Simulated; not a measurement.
# Spin–orbit coupling in the absorption of BaS

BaS, cubic, space group Fm3̄m (No. 225), with a = 6.388 Å. Both runs use PBE on 8 × 8 × 8 k-points, for independent particles; one adds spin–orbit coupling. The plot shows ε₂.

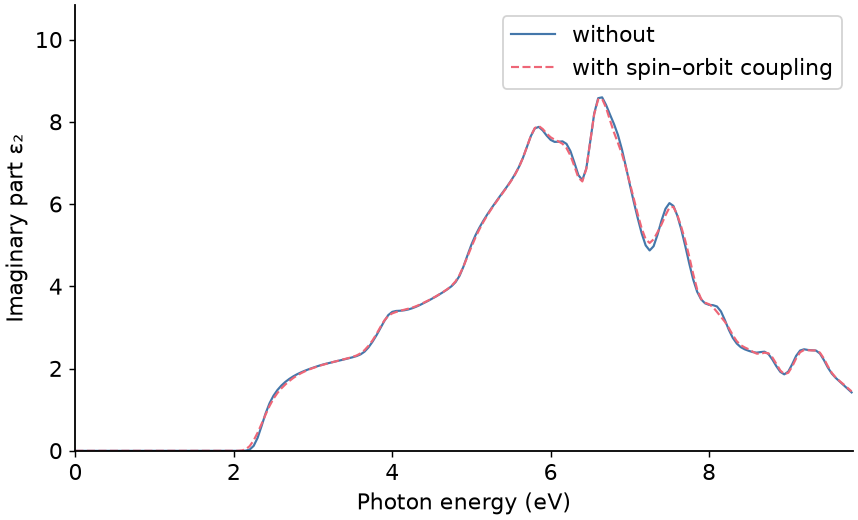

| run | smallest vertical gap (eV) | ε∞ |
| --- | --- | --- |
| without | 2.31 | 5.22 |
| with spin–orbit coupling | 2.23 | 5.22 |

The coupling changes the smallest vertical gap by −0.08 eV. In the range drawn the two curves lie at most 2 % of the tallest peak apart. Small bumps can be left over from the k-mesh. Excitons are missing, so measured absorption is stronger near its onset. Local fields are left out. PBE as a rule gives too small a gap.

Values given without a source come from calculations.

Run times and hardware (SCF and optical response, BaS, 2 atoms, k-mesh 6×6×6, cutoff 420 eV, dense mesh 8×8×8), all on 4 threads of AMD EPYC 9R14 (Zen 4), shared host:

| level | wall time |
| --- | --- |
| PBE | 4.3 s |
| PBE, spin-orbit | 34 s |
